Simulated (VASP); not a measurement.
# CeO2 with PBE + U: from relaxation to properties

Aim: relax CeO2 with PBE + U, compute its properties on that cell and hold them against experiment. The steps: magnetic order: ferromagnetic, magnetic order: antiferromagnetic, q = (0, 0, 1/2), magnetic order: antiferromagnetic, q = (1/2, 1/2, 0), the orders side by side, relaxing cell and atoms (PBE + U), second relaxation, density, ELF and potential (PBE + U), band structure (PBE + U), density of states (PBE + U), zone-centre phonons (PBE + U), volume scan with PBE + U, fit for PBE + U, independent-particle dielectric function (PBE + U), optical spectrum (PBE + U), core-level energies (PBE + U) and bands along the symmetry lines (PBE + U + SOC). The start is a cell from a database of measured crystal structures.

Calculated with VASP 6.6.1; PBE, DFT+U (Ce f 5 eV), spin-polarised from a ferromagnetic start (one magnetic atom a cell); plane waves and PAW (Ce, O), in the first sound run; inputs show where later runs differ.

**Measured values to reproduce.**

For CeO2, cubic fluorite (NIST standard powder, 100 micrometre thin sample, 25 keV beam), “New synchrotron powder diffraction facility for long-duration experiments” (2017, pmc:5294393) gives, by synchrotron X-ray powder diffraction, refinement: lattice constant a (cubic a, average of weekly measurements over 17 weeks) 5.41168 ± 2e-05 Å [Average of repeated refinements on a certified reference powder (certified a = 5.41165 …].

For CeO2, fluorite (bulk crystal, 300 K), “Atomistic and experimental study on thermal conductivity of bulk and porous cerium dioxide” (2019, pmc:6474893) quotes earlier work: bulk modulus (bulk modulus, quoted experiment) 204 GPa.

For CeO2, cubic fluorite (pure ceria, literature value), “Phase-Assisted Tailored Conductivity of Doped Ceria Electrolytes to Boost SOFC Performance” (2023, pmc:10450644) quotes earlier work: Raman mode (F2g) 462 cm⁻¹ [literature value quoted for comparison; another report gives 465 cm-1; position depends …].

## (1) Starting point

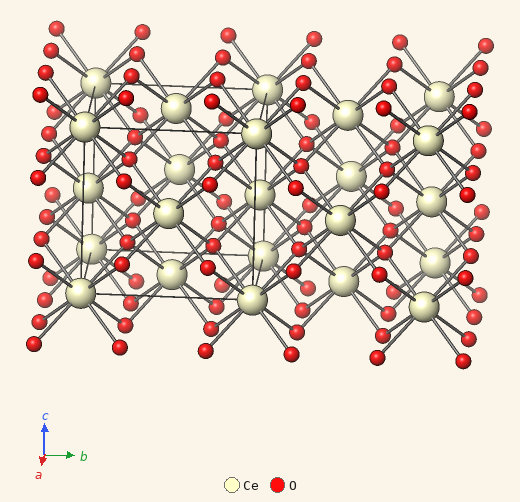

The cell as given, slightly off an axis (cerium light yellow, oxygen red). 1×2×1 cells are drawn. This picture shows the conventional cell, with its axes. Some periodic images of atoms are drawn too.

Coordinates:

```cif
data_structure
_symmetry_space_group_name_H-M 'P 1'
_symmetry_Int_Tables_number 1
_cell_length_a 3.8235
_cell_length_b 3.8235
_cell_length_c 3.8235
_cell_angle_alpha 60.000
_cell_angle_beta 60.000
_cell_angle_gamma 60.000
_cell_volume 39.53
loop_
_atom_site_label
_atom_site_type_symbol
_atom_site_fract_x
_atom_site_fract_y
_atom_site_fract_z
_atom_site_occupancy
Ce1 Ce 0.00000 0.00000 0.00000 1
O2 O 0.25000 0.25000 0.25000 1
O3 O 0.75000 0.75000 0.75000 1
```

## (2) Magnetic order: ferromagnetic

The properties of a magnet depend on its order, so a few collinear patterns are compared first on the cell as listed, beginning with all moments parallel. PBE, the usual starting point, adds the gradient of the density. A Hubbard U penalises fractional filling of the localised shell, which semilocal functionals favour.

Contents of INCAR:

```
SYSTEM = CeO2
PREC = Accurate
ENCUT = 520
EDIFF = 1E-06
NELM = 150
ISMEAR = 0
SIGMA = 0.05
LREAL = .FALSE.
ALGO = Normal
GGA = PE
NBANDS = 20
ISPIN = 2
MAGMOM = 1 0 0
LDAU = .TRUE.
LDAUTYPE = 2
LDAUL = 3 -1
LDAUU = 5 0
LDAUJ = 0 0
LDAUPRINT = 1
LASPH = .TRUE.
LMAXMIX = 6
AMIX = 0.2
BMIX = 1E-04
AMIX_MAG = 0.8
BMIX_MAG = 1E-04
LORBIT = 11
LWAVE = .FALSE.
LCHARG = .FALSE.
KPAR = 8
ISIF = 2
```

Contents of POSCAR:

```
CeO2
1.0
    0.0000000000      2.7036500000      2.7036500000
    2.7036500000      0.0000000000      2.7036500000
    2.7036500000      2.7036500000      0.0000000000
Ce O
1 2
Direct
    0.0000000000      0.0000000000      0.0000000000
    0.2500000000      0.2500000000      0.2500000000
    0.7500000000      0.7500000000      0.7500000000
```

Contents of KPOINTS:

```
Automatic mesh
0
Gamma
7 7 7
0 0 0
```

Potentials, in the order of the species: Ce and O (PBE family, release 64).

The run is started by

```bash
> mpirun -np 8 vasp_std
```

Output:

```text
[banner, memory and clock lines left out]
running    8 mpi-ranks, on    1 nodes
 distrk:  each k-point on    1 cores,    8 groups
 distr:  one band on    1 cores,    1 groups

 POSCAR found type information on POSCAR CeO
 POSCAR found :  2 types and       3 ions
|                                                                             |
|           W    W    AA    RRRRR   N    N  II  N    N   GGGG   !!!           |
|           W    W   A  A   R    R  NN   N  II  NN   N  G    G  !!!           |
|           W    W  A    A  R    R  N N  N  II  N N  N  G       !!!           |
|           W WW W  AAAAAA  RRRRR   N  N N  II  N  N N  G  GGG   !            |
|           WW  WW  A    A  R   R   N   NN  II  N   NN  G    G                |
|           W    W  A    A  R    R  N    N  II  N    N   GGGG   !!!           |
|                                                                             |
|     For optimal performance we recommend to set                             |
|       NCORE = 2 up to number-of-cores-per-socket                            |
|     NCORE specifies how many cores store one orbital (NPAR=cpu/NCORE).      |
|     This setting can greatly improve the performance of VASP for DFT.       |
|     The default, NCORE=1 might be grossly inefficient on modern             |
|     multi-core architectures or massively parallel machines. Do your        |
|     Unfortunately you need to use the default for GW and RPA                |
|     calculations (for HF NCORE is supported but not extensively tested      |
|     yet).                                                                   |
|                                                                             |

 LDA part: xc-table for (Slater+PW92), standard interpolation
 POSCAR, INCAR and KPOINTS ok, starting setup
 FFT: planning ... GRIDC
 FFT: planning ... GRID_SOFT
 FFT: planning ... GRID
 WAVECAR not read
 entering main loop
       N       E                     dE             d eps       ncg     rms          rms(c)
DAV:   1     0.251894122893E+03    0.25189E+03   -0.10978E+04  1632   0.155E+03
DAV:   2     0.102580435996E+02   -0.24164E+03   -0.20453E+03  1972   0.292E+02
DAV:   3    -0.294275467924E+02   -0.39686E+02   -0.37428E+02  1892   0.146E+02
DAV:   4    -0.308758328093E+02   -0.14483E+01   -0.14461E+01  2568   0.262E+01
DAV:   5    -0.309519672316E+02   -0.76134E-01   -0.76113E-01  2496   0.465E+00    0.270E+01
DAV:   6    -0.248530036219E+02    0.60990E+01   -0.13395E+01  2484   0.260E+01    0.186E+01
DAV:   7    -0.245071738267E+02    0.34583E+00   -0.68505E+00  2504   0.232E+01    0.760E+00
DAV:   8    -0.247197425732E+02   -0.21257E+00   -0.53418E+00  2400   0.321E+01    0.138E+01
DAV:   9    -0.244655254697E+02    0.25422E+00   -0.49545E-01  2400   0.705E+00    0.377E+00
DAV:  10    -0.242551010750E+02    0.21042E+00   -0.11713E+00  2440   0.999E+00    0.116E+00
DAV:  11    -0.242607748236E+02   -0.56737E-02   -0.78841E-02  2024   0.196E+00    0.859E-01
DAV:  12    -0.242635885403E+02   -0.28137E-02   -0.78213E-03  2820   0.424E-01    0.101E+00
DAV:  13    -0.242651486199E+02   -0.15601E-02   -0.41659E-04  2280   0.203E-01    0.103E+00
DAV:  14    -0.242554577844E+02    0.96908E-02   -0.40434E-02  2436   0.225E+00    0.116E-01
DAV:  15    -0.242555757038E+02   -0.11792E-03   -0.25334E-03  1856   0.385E-01    0.623E-02
DAV:  16    -0.242555534931E+02    0.22211E-04   -0.28423E-04  2880   0.141E-01    0.487E-02
DAV:  17    -0.242555548077E+02   -0.13147E-05   -0.28186E-05  2484   0.588E-02    0.467E-02
DAV:  18    -0.242555646300E+02   -0.98223E-05   -0.11404E-05  2624   0.341E-02    0.456E-02
DAV:  19    -0.242555560543E+02    0.85758E-05   -0.12610E-05  2276   0.449E-02    0.196E-02
DAV:  20    -0.242555541253E+02    0.19289E-05   -0.86058E-06  2392   0.344E-02    0.291E-03
DAV:  21    -0.242555542599E+02   -0.13457E-06   -0.49469E-07   980   0.620E-03
   1 F= -.24255554E+02 E0= -.24255554E+02  d E =-.988461E-19  mag=    -0.0000
```

Run time: 17 s. Hardware: 8 MPI ranks of Intel Xeon 6975P-C (Granite Rapids), shared host; peak memory 1.7 GiB.

Lines that name or quote the potential files are left out of all logs, and their timing lines are given in words.

OUTCAR, selected parts (step 2):

```text
ion  position               nearest neighbor table
   1  0.000  0.000  0.000-   3 2.34   3 2.34   3 2.34   2 2.34   3 2.34   2 2.34   2 2.34   2 2.34

  LATTYP: Found a face centered cubic cell.
 ALAT       =     5.4073000000

 Subroutine GETGRP returns: Found 48 space group operations
 (whereof 48 operations were pure point group operations)

The static configuration has the point symmetry O_h .

 Found     20 irreducible k-points:

   k-points           NKPTS =     20   k-points in BZ     NKDIM =     20   number of bands    NBANDS=     20

   dimension x,y,z NGX =    28 NGY =   28 NGZ =   28
   dimension x,y,z NGXF=    56 NGYF=   56 NGZF=   56

   ENCUT  =  520.0 eV  38.22 Ry    6.18 a.u.   7.11  7.11  7.11*2*pi/ulx,y,z

   NELECT =      24.0000    total number of electrons

 k-points in reciprocal lattice and weights: Automatic mesh
   0.00000000  0.00000000  0.00000000       0.003
   0.14285714  0.00000000  0.00000000       0.023
   0.28571429  0.00000000  0.00000000       0.023
   0.42857143  0.00000000  0.00000000       0.023
   0.14285714  0.14285714  0.00000000       0.017
   0.28571429  0.14285714  0.00000000       0.070
   0.42857143  0.14285714  0.00000000       0.070
  -0.42857143  0.14285714  0.00000000       0.070
  -0.28571429  0.14285714  0.00000000       0.070
[...]
-0.42857143  0.42857143  0.14285714       0.070
  -0.28571429  0.42857143  0.14285714       0.070

atom =   1  type =  1  l = 3

 onsite density matrix

spin component  1

  0.0402  0.0000  0.0102 -0.0000  0.0000  0.0000 -0.0000
  0.0000  0.1404  0.0000 -0.0000 -0.0000  0.0000  0.0000
  0.0102  0.0000  0.0349  0.0000  0.0000 -0.0000  0.0000
 -0.0000 -0.0000  0.0000  0.0481 -0.0000 -0.0000  0.0000
  0.0000 -0.0000  0.0000 -0.0000  0.0349  0.0000 -0.0102
  0.0000  0.0000 -0.0000 -0.0000  0.0000  0.0270  0.0000
 -0.0000  0.0000  0.0000  0.0000 -0.0102  0.0000  0.0402

spin component  2

 occupancies and eigenvectors

  o =  0.0270  v = -0.0010 -0.0000  0.0013 -0.0000 -0.0025  1.0000 -0.0020  0.0000  0.0000  0.0000  0.0000  0.0000  0.0000  0.0000      0.0000  0.0000  0.0000  0.0000  0.0000  0.0000  0.0000  0.0000  0.0000  0.0000  0.0000  0.0000  0.0000  0.0000
  o =  0.0270  v = -0.6123  0.0000  0.7905 -0.0000 -0.0105 -0.0017 -0.0081  0.0000  0.0000  0.0000  0.0000  0.0000  0.0000  0.0000      0.0000  0.0000  0.0000  0.0000  0.0000  0.0000  0.0000  0.0000  0.0000  0.0000  0.0000  0.0000  0.0000  0.0000
  o =  0.0270  v = -0.0081  0.0000  0.0105 -0.0000  0.7905  0.0032  0.6123  0.0000  0.0000  0.0000  0.0000  0.0000  0.0000  0.0000      0.0000  0.0000  0.0000  0.0000  0.0000  0.0000  0.0000  0.0000  0.0000  0.0000  0.0000  0.0000  0.0000  0.0000
  o =  0.0270  v =  0.0000  0.0000  0.0000  0.0000  0.0000  0.0000  0.0000 -0.0006 -0.0000  0.0008 -0.0000 -0.0037  1.0000 -0.0029      0.0000  0.0000  0.0000  0.0000  0.0000  0.0000  0.0000  0.0000  0.0000  0.0000  0.0000  0.0000  0.0000  0.0000
  o =  0.0270  v =  0.0000  0.0000  0.0000  0.0000  0.0000  0.0000  0.0000  0.6123  0.0000 -0.7905  0.0000  0.0091  0.0011  0.0071      0.0000  0.0000  0.0000  0.0000  0.0000  0.0000  0.0000  0.0000  0.0000  0.0000  0.0000  0.0000  0.0000  0.0000
  o =  0.0270  v =  0.0000  0.0000  0.0000  0.0000  0.0000  0.0000  0.0000  0.0071 -0.0000 -0.0091 -0.0000 -0.7905 -0.0047 -0.6123      0.0000  0.0000  0.0000  0.0000  0.0000  0.0000  0.0000  0.0000  0.0000  0.0000  0.0000  0.0000  0.0000  0.0000
  o =  0.0481  v =  0.0004 -0.0000  0.0003 -1.0000 -0.0044 -0.0000  0.0057  0.0000  0.0000  0.0000  0.0000  0.0000  0.0000  0.0000      0.0000  0.0000  0.0000  0.0000  0.0000  0.0000  0.0000  0.0000  0.0000  0.0000  0.0000  0.0000  0.0000  0.0000
  o =  0.0481  v = -0.0006  0.0000 -0.0005 -0.0072  0.6124  0.0000 -0.7905  0.0000  0.0000  0.0000  0.0000  0.0000  0.0000  0.0000      0.0000  0.0000  0.0000  0.0000  0.0000  0.0000  0.0000  0.0000  0.0000  0.0000  0.0000  0.0000  0.0000  0.0000
  o =  0.0481  v =  0.7906 -0.0000  0.6124  0.0004  0.0005 -0.0000 -0.0006  0.0000  0.0000  0.0000  0.0000  0.0000  0.0000  0.0000      0.0000  0.0000  0.0000  0.0000  0.0000  0.0000  0.0000  0.0000  0.0000  0.0000  0.0000  0.0000  0.0000  0.0000
  o =  0.0481  v =  0.0000  0.0000  0.0000  0.0000  0.0000  0.0000  0.0000  0.0003 -0.0000  0.0003 -1.0000  0.0004 -0.0000 -0.0005      0.0000  0.0000  0.0000  0.0000  0.0000  0.0000  0.0000  0.0000  0.0000  0.0000  0.0000  0.0000  0.0000  0.0000
  o =  0.0481  v =  0.0000  0.0000  0.0000  0.0000  0.0000  0.0000  0.0000 -0.0020  0.0000 -0.0015  0.0007  0.6124  0.0000 -0.7906      0.0000  0.0000  0.0000  0.0000  0.0000  0.0000  0.0000  0.0000  0.0000  0.0000  0.0000  0.0000  0.0000  0.0000
  o =  0.0481  v =  0.0000  0.0000  0.0000  0.0000  0.0000  0.0000  0.0000  0.7906 -0.0000  0.6124  0.0004  0.0015 -0.0000 -0.0020      0.0000  0.0000  0.0000  0.0000  0.0000  0.0000  0.0000  0.0000  0.0000  0.0000  0.0000  0.0000  0.0000  0.0000
  o =  0.1404  v =  0.0000 -1.0000  0.0000  0.0000  0.0000 -0.0000 -0.0000  0.0000  0.0000  0.0000  0.0000  0.0000  0.0000  0.0000      0.0000  0.0000  0.0000  0.0000  0.0000  0.0000  0.0000  0.0000  0.0000  0.0000  0.0000  0.0000  0.0000  0.0000
  o =  0.1404  v =  0.0000  0.0000  0.0000  0.0000  0.0000  0.0000  0.0000 -0.0000 -1.0000 -0.0000  0.0000  0.0000  0.0000 -0.0000      0.0000  0.0000  0.0000  0.0000  0.0000  0.0000  0.0000  0.0000  0.0000  0.0000  0.0000  0.0000  0.0000  0.0000

 average (electrostatic) potential at core
       1 -78.4456       2 -67.5762       3 -67.5762

 E-fermi :   5.9672

 spin component 1
 k-point     1 :       0.0000    0.0000    0.0000
  band No.  band energies     occupation
    ...
      8       1.6234      1.00000
      9       1.6234      1.00000
     10       5.2085      1.00000
     11       5.2085      1.00000
     12       5.2085      1.00000
     13       8.3475      0.00000
     14       8.6618      0.00000
     15       8.6618      0.00000
     16       8.6618      0.00000
     17       9.0696      0.00000
    ...

 k-point     2 :       0.1429    0.0000    0.0000
  band No.  band energies     occupation
    ...
      8       1.8159      1.00000
      9       2.1509      1.00000
     10       4.9840      1.00000
     11       5.0944      1.00000
     12       5.0944      1.00000
     13       8.3693      0.00000
     14       8.6299      0.00000
     15       8.6299      0.00000
     16       8.6635      0.00000
     17       8.9173      0.00000
    ...

 k-point     3 :       0.2857    0.0000    0.0000
  band No.  band energies     occupation
    ...
      8       2.2197      1.00000
      9       3.3053      1.00000
     10       4.6189      1.00000
     11       4.9313      1.00000
     12       4.9313      1.00000
     13       8.3917      0.00000
     14       8.5356      0.00000
     15       8.5356      0.00000
     16       8.6526      0.00000
     17       8.6675      0.00000
    ...

 k-point     4 :       0.4286    0.0000    0.0000
  band No.  band energies     occupation
    ...
      8       2.4828      1.00000
      9       4.1844      1.00000
     10       4.4427      1.00000
     11       4.9330      1.00000
     12       4.9330      1.00000
     13       8.1736      0.00000
     14       8.4742      0.00000
     15       8.4742      0.00000
     16       8.6706      0.00000
     17       8.7009      0.00000
    ...

 k-point     5 :       0.1429    0.1429    0.0000
  band No.  band energies     occupation
    ...
      8       1.9583      1.00000
      9       2.2148      1.00000
     10       4.3366      1.00000
     11       5.3420      1.00000
     12       5.3420      1.00000
     13       8.3799      0.00000
     14       8.5884      0.00000
     15       8.6667      0.00000
     16       8.6667      0.00000
     17       8.8133      0.00000
    ...

 k-point     6 :       0.2857    0.1429    0.0000
  band No.  band energies     occupation
    ...
      8       2.3661      1.00000
      9       3.1479      1.00000
     10       3.7349      1.00000
     11       5.3038      1.00000
     12       5.3279      1.00000
     13       8.4359      0.00000
     14       8.5066      0.00000
     15       8.5809      0.00000
     16       8.6606      0.00000
     17       8.7673      0.00000
    ...

  Total        2.6068381      2.6068381      2.6068381      0.0000000      0.0000000      0.0000000
  in kB      105.6679391    105.6679391    105.6679391      0.0000000      0.0000000      0.0000000
  external PRESSURE =     105.6679391 kB  Pullay stress =       0.0000000 kB

  energy-cutoff  :      520.00
  volume of cell :       39.53
      direct lattice vectors                 reciprocal lattice vectors
     0.000000000  2.703650000  2.703650000    -0.184935180  0.184935180  0.184935180
     2.703650000  0.000000000  2.703650000     0.184935180 -0.184935180  0.184935180
     2.703650000  2.703650000  0.000000000     0.184935180  0.184935180 -0.184935180

 POSITION                                       TOTAL-FORCE (eV/Angst)
 -----------------------------------------------------------------------------------
      0.00000      0.00000      0.00000        -0.000000     -0.000000      0.000000
      1.35183      1.35183      1.35183        -0.000000     -0.000000      0.000000
      4.05548      4.05548      4.05548         0.000000      0.000000     -0.000000
 -----------------------------------------------------------------------------------
    total drift:                                0.000000      0.000000      0.000000

  FREE ENERGIE OF THE ION-ELECTRON SYSTEM (eV)
  ---------------------------------------------------
  free  energy   TOTEN  =       -24.2555542599 eV

  energy  without entropy=      -24.2555542599  energy(sigma->0) =      -24.25555426

 total charge
# of ion       s       p       d       f       tot
--------------------------------------------------
    1        2.016   5.825   0.976   0.720   9.538
    2        1.574   3.470   0.000   0.000   5.044
    3        1.574   3.470   0.000   0.000   5.044
--------------------------------------------------
tot          5.165  12.766   0.976   0.720  19.626

 magnetization (x)
# of ion       s       p       d       f       tot
--------------------------------------------------
    1       -0.000   0.000  -0.000  -0.000  -0.000
    2        0.000   0.000   0.000   0.000   0.000
    3        0.000   0.000   0.000   0.000   0.000
--------------------------------------------------
tot         -0.000   0.000  -0.000  -0.000   0.000

[... 6 further parts left out ...]
```

The gap is read on the k-mesh alone, so it is an upper bound where the band edges lie off the mesh. DFT+U on an f shell has many metastable occupations, and no search among them was made. At this level the cell is under a pressure of 10.6 GPa, so at these settings it is away from equilibrium.

Numbers from this step:

```yaml
scf_cycles: 21
electrons: 24
bands: 20
irreducible_k_points: 20
symmetry_operations: 48
free_energy_toten: -24.26 eV
fermi_energy: 5.967 eV
pressure: 10.57 GPa
metallic: no
valence_top_at_k: -0.2857, 0.2857, 0
conduction_bottom_at_k: -0.4286, 0.1429, 0
least_direct_gap_at_k: -0.2857, 0.2857, 0
gap_on_the_k_mesh: 2.508 eV
least_direct_gap_on_the_k_mesh: 2.622 eV
```

The spin moment in the PAW sphere vanishes on all atoms.

The moments fall under 0.1 μB, and the mesh shows a gap of 2.51 eV.

(Part 1 of 14 ends here.)

[Lines on the potential files, build, host, timing and source positions are cut from VASP's logs without a mark.]

[Logs are printed without paths, hosts, clocks, repeated set-up lines and the standing remarks that a program may print on its own settings, such as how far it seeks lower states.]

[Hosts, paths, dates, database ids (printed as entryN), source tags and the programs' standing remarks are cut or masked in the printed files.]

[A measured line is paired with the nearest computed mode of its activity, which favours agreement.]

[In band tables of VASP the shares of atoms and orbitals are scaled to a sum of 1 inside the atoms' spheres.]
